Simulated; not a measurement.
# Formation energy of O_i in LiMgVO₄

An O interstitial, placed in a void with 10 neighbours (O_i) in LiMgVO₄ (Cmcm), in a supercell of 56 atoms, by PBEsol. Formation energies are given with chemical potentials of the pure elements. For O this is the O-rich limit, where the defect costs the least; other conditions shift all charge states alike. Each straight piece belongs to one charge state, whose charge is the slope; dots mark the transition levels.

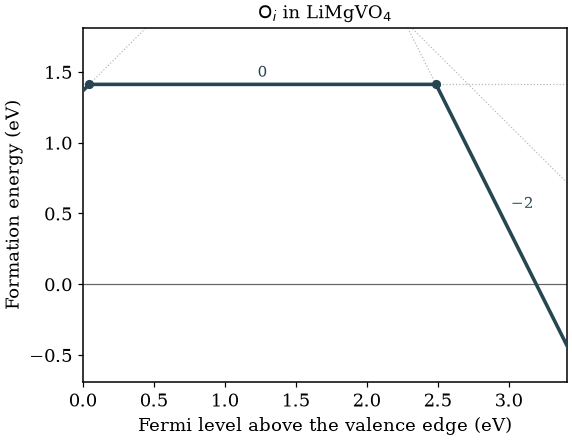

As the Fermi level rises through the gap, the lowest state goes +1 → 0 → −2. The transition levels are ε(+1/0) = 0.05 eV and ε(0/−2) = 2.49 eV above the valence edge. −1 is never the lowest state: the defect goes from 0 straight to −2, which is called negative-U behaviour. ε(+1/0) lies so close to a band edge that a cell of 56 atoms can't tell it from a shallow level. The formation energy is negative above about 3.2 eV; the crystal would take up the defect until the Fermi level leaves that range.

```
charge state  formation energy at the valence edge (eV)  at the conduction edge (eV)
          +1                                       1.37                         4.78
           0                                       1.41                         1.41
          −1                                       4.13                         0.71
          −2                                       6.39                        −0.44
```

Charge states from +1 to −2 were run. Only this site was run; in some charge states another one may be lower. Charged states carry corrections for the periodic images and the potential's zero, of up to 0.58 eV. PBEsol gives a gap of 3.41 eV, probably less than the measured one, and it can misplace deep levels by an eV or more. Whether LiMgVO₄ takes this structure at room conditions isn't tested here.

Unless a measurement is named, the values are calculated.

Wall times in the study that this comes from, which may hold more runs than are used here, all on 4 threads of Arm Neoverse V2, shared host:

| run | level | formula | atoms | charge | k-mesh | cutoff | runs | wall time |
| --- | --- | --- | --- | --- | --- | --- | --- | --- |
| relaxation of atoms | PBEsol | Li8Mg8V8O33 | 57 | -2 to 0 | 1×1×1 | 420 eV | 2 | 2.4 to 2.9 min each |
| relaxation of atoms | PBEsol, spin-polarised | Li8Mg8V8O33 | 57 | -2 to +1 | 1×1×1 | 420 eV | 4 | 3.7 to 12 min each |
| relaxation of atoms | PBEsol | LiMgVO4 | 28 | 0 | 1×1×2 | 420 eV | 1 | 4.2 s |
| SCF and bands | PBEsol | LiMgVO4 | 14 | 0 | 6×6×5 | 420 eV | 2 | 15 to 16 s each |
| SCF, from a saved state | PBEsol | Li8Mg8V8O33 | 57 | -2 to 0 | 2×2×2 | 420 eV | 6 | 38 to 62 s each |
| SCF and fields at the nuclei, from a saved state | PBEsol, spin-polarised | Li8Mg8V8O33 | 57 | -2 to +1 | 2×2×2 | 420 eV | 4 | 84 s to 2.1 min each |
| SCF | PBEsol | LiMgVO4 | 28 | 0 | 2×2×4 | 420 eV | 1 | 8.4 s |
| place-levels (post-processing) | PBEsol | Li8Mg8V8O33 | 57 | 0 | – | – | 1 | 0.6 s |

Each time is that of one step. Some steps read the files of earlier runs, which need not all be listed here.
